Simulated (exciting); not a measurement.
# The F K absorption edge of BaLiF₃: the core exciton

BaLiF₃ (space group Pm3̄m, No. 221), a = 3.989 Å. The absorbing F atom has two Li at 1.99 Å as nearest neighbours. The F K edge comes from the Bethe–Salpeter equation on LDA bands in exciting, an all-electron program, with 36 empty bands on 4 × 4 × 4 k-points and a Lorentzian half width of 0.45 eV. The legend names which part of the interaction between the excited electron and the core hole is kept.

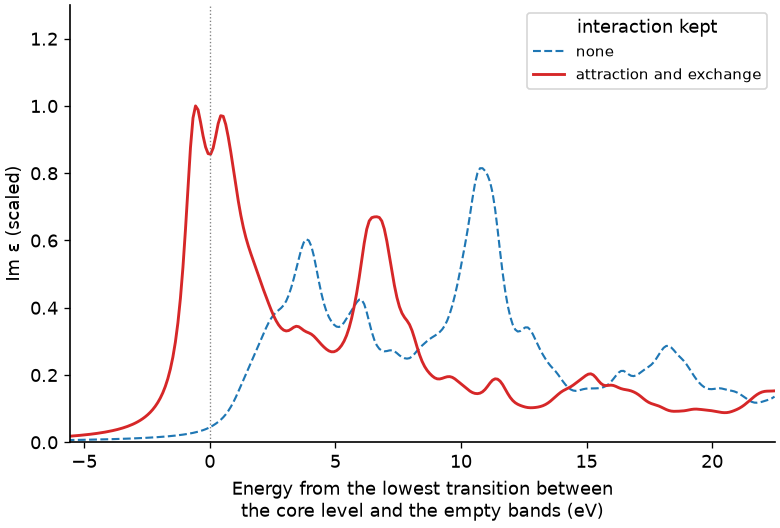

In the range drawn the curve without any interaction is highest at 10.8 eV, the one with the full interaction at −0.5 and 0.5 eV. Of the absorption drawn, the part below 3 eV rises from 11 to 44 %: the attraction between the electron and the hole moves weight down. The maximum at −0.5 eV lies under the onset: there the electron is bound to the core hole. On 64 k-points such energies aren't converged. Leaving out the exchange part of the interaction changes the curve by at most 6 % of its height. With 64 k-points the small features at higher energy aren't all real. The computed onset is no measured edge energy, so only energy differences are shown. The structure is taken as given: this run doesn't tell whether it is the form that the compound takes at room conditions.

Measured cost of this study's runs, whether or not they are used above (exciting, LDA, LAPW, BaLiF3, 5 atoms, k-mesh 4×4×4), on shared hosts:

| run | empty bands | hardware | runs | wall time |
| --- | --- | --- | --- | --- |
| SCF | – | 2 MPI ranks of Intel Xeon at 2.70GHz | 2 | 50 to 52 s each |
| core-level BSE | 36 | 2 MPI ranks of Intel Xeon at 2.70GHz | 1 | 46 min |
| independent-particle core spectrum, from stored matrix elements | 36 | 2 threads of Intel Xeon at 2.70GHz | 1 | 3 s |
| core-level BSE without exchange, from stored matrix elements | 36 | 2 threads of Intel Xeon at 2.70GHz | 1 | 3.8 min |

Each time is that of one step. Some steps read the files of earlier runs, which need not all be listed here.
